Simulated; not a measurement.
Atomic iridium (Ir) in the configuration [Xe] 4f14 5d7 6s2 (high spin). Method: scalar-relativistic Kohn-Sham, PBE, spin-polarised, spherical densities, finite nucleus; computed with the in-house radial solver.

Wanted: the radial spin density.

The curve integrates to 3 unpaired electrons, held by 5d (+3). Its largest value, 2.20 electrons/bohr, lies near r = 1.3 bohr. Regions of the opposite sign hold 0.015 electrons in all, from the polarisation of filled shells.

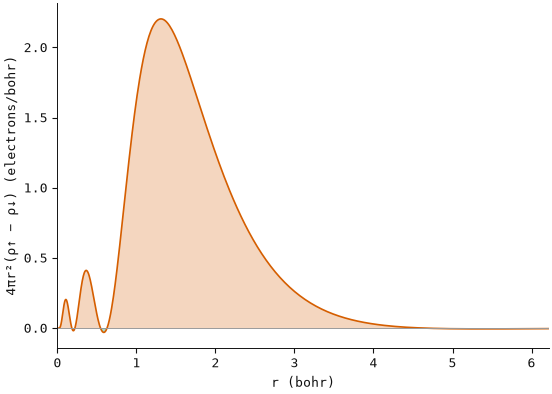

Run time: the run behind this took 0.4 s of wall time on one thread of Arm Neoverse N1. The host was shared with other jobs.
